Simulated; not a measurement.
# MgTe: dielectric function and electron energy loss

MgTe in the hexagonal space group P6₃mc, with a = 4.520 Å and c = 7.330 Å. The program computed the response with LDA, for independent particles, on a mesh of 9 × 9 × 4 k-points, with Gaussian lines of 0.17 eV full width, widened afterwards by a Gaussian of 0.60 eV. The curves hold for a field across the optic axis.

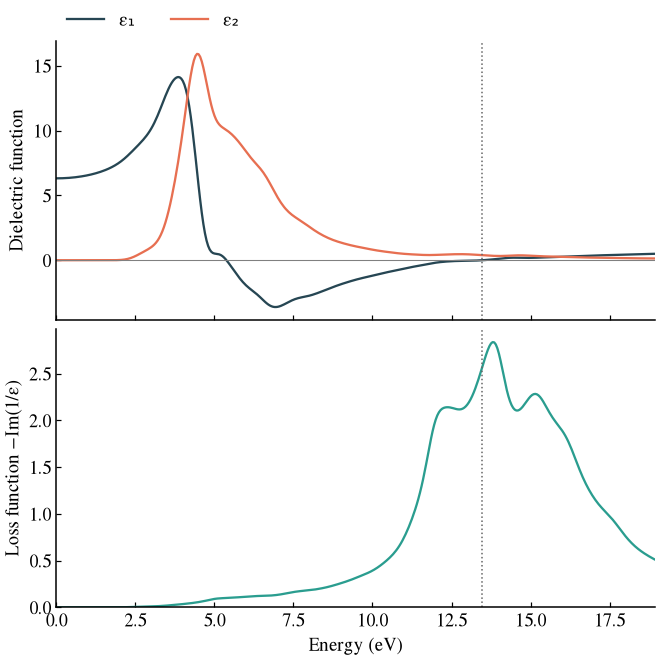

Of all losses up to 19 eV, where the spectrum ends, a fast electron suffers those of about 13.8 eV most readily: there the loss function peaks. Close by, at 13.5 eV (dotted), ε₁ rises through zero while ε₂ has fallen to 0.39: the mark of a plasmon. A smaller peak lies at 15.1 eV.

All this is for vanishing momentum transfer. Local fields are left out. Spin–orbit coupling, sizeable for Te, isn't included.

Run time: 64 s on 4 threads of AMD EPYC 7R13 (Zen 3), shared host (SCF and optical response, LDA, MgTe, 4 atoms, k-mesh 6×6×3, cutoff 420 eV, dense mesh 9×9×4).
